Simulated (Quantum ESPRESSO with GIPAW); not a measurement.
# Why F(3) and F(1) differ in the NMR of SrMgF₄

SrMgF₄ in the orthorhombic space group Cmcm. Shieldings were computed by the GIPAW method with PBEsol in Quantum ESPRESSO, after the atoms had been relaxed in the given cell. The method adds up four parts: the currents of the core electrons, of the valence electrons as smooth waves, and two corrections for what these waves miss close to the nucleus, one diamagnetic and one paramagnetic.

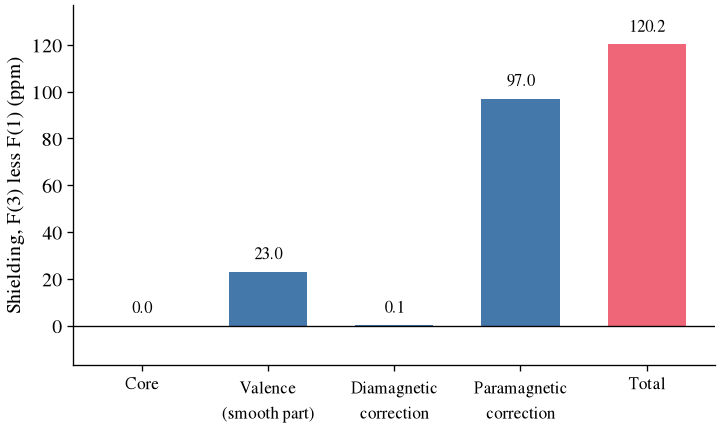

```
site                             neighbours   core  valence  diamagnetic corr. paramagnetic corr. shielding (ppm)
F(1)  one Mg and three Sr at 2.03 to 2.53 Å  305.8     78.6               43.2              −193.1            234.5
F(2)    two Mg and two Sr at 2.05 to 2.99 Å  305.8     97.6               43.1              −111.8            334.8
F(3)                       two Mg at 1.92 Å  305.8    101.6               43.4               −96.1            354.7
```

F(3) is shielded by 120.2 ppm more than F(1). Most of this, 97.0 ppm, comes from the paramagnetic correction. The core, though it shields strongly, is taken from the free atom and drops out of the difference. Paramagnetic currents need empty states that the field can mix in, so they answer to bonding far more than diamagnetic ones do. The run says nothing on whether this crystal structure is the stable one.

Wall times in the study that this comes from, which may hold more runs than are used here (PBEsol, SrMgF4, 12 atoms, k-mesh 4×4×3, cutoff 65 Ry), all on 4 MPI ranks of Arm Neoverse V2, shared host:

| program | run | wall time |
| --- | --- | --- |
| Quantum ESPRESSO's pw.x | SCF | 71 s |
| Quantum ESPRESSO's gipaw.x | NMR shieldings | 24 min |

Each time is that of one step. Some steps read the files of earlier runs, which need not all be listed here.

[This study's Quantum ESPRESSO runs used a patched development version (8.0dev).]
